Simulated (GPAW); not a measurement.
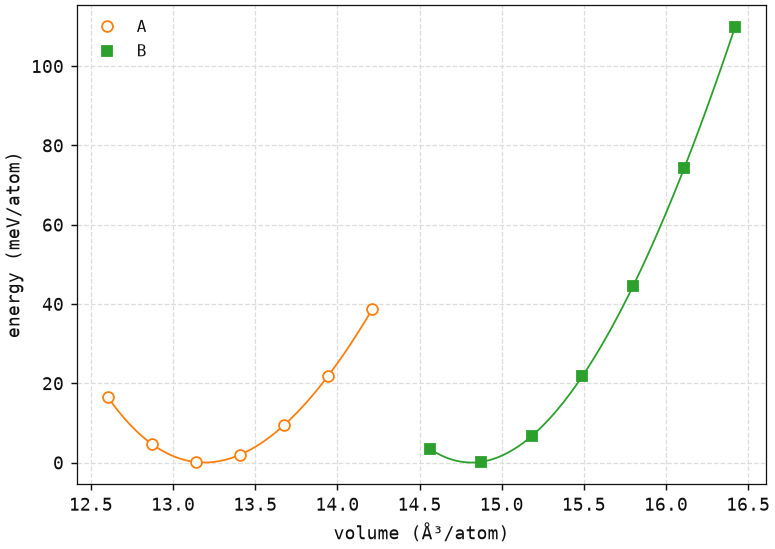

The figure compares two calculations of the energy against volume, each curve from its own zero. The first is for MoPd, space group R-3m (No. 166).

The cell holds 2 atoms.

Computed with GPAW 26.7.0: PAW DFT in plane waves, on a grid or in atomic orbitals, no spin polarisation; energies at scaled volumes of the given cell, shape and fractions fixed, counted from the fit's minimum, third-order Birch-Murnaghan fit. Level: PBEsol.

```
         setting                                                value
          k mesh                                             11×11×11
     occupations                                          Fermi–Dirac
  smearing width                                              0.05 eV
      potentials  PAW data sets made by gpaw setup for the functional
     wave cutoff                                               600 eV
program settings                                             basis pw
```

In the second, Mo is replaced by Cu on all its sites, which gives CuPd in the same structure.

Which of A and B is the second calculation, and what did the change do?

A. The equilibrium volume falls from 14.82 to 13.19 Å³/atom (−11 %) and the bulk modulus falls from 247 to 183 GPa (−26 %).

For both, limits of the calculation: shape and atomic fractions are frozen while scaling, which makes layered, chain and framework solids too stiff.

V0 and the bulk modulus come from third-order Birch–Murnaghan fits.

Timing: of two timed runs behind this (PBEsol equation of state; inputs of 2 atoms), the shorter took 4.2 min of wall time and the longer 11 min, on 4 MPI ranks of Arm Neoverse N1 or Arm Neoverse V2. The hosts were shared with other jobs.
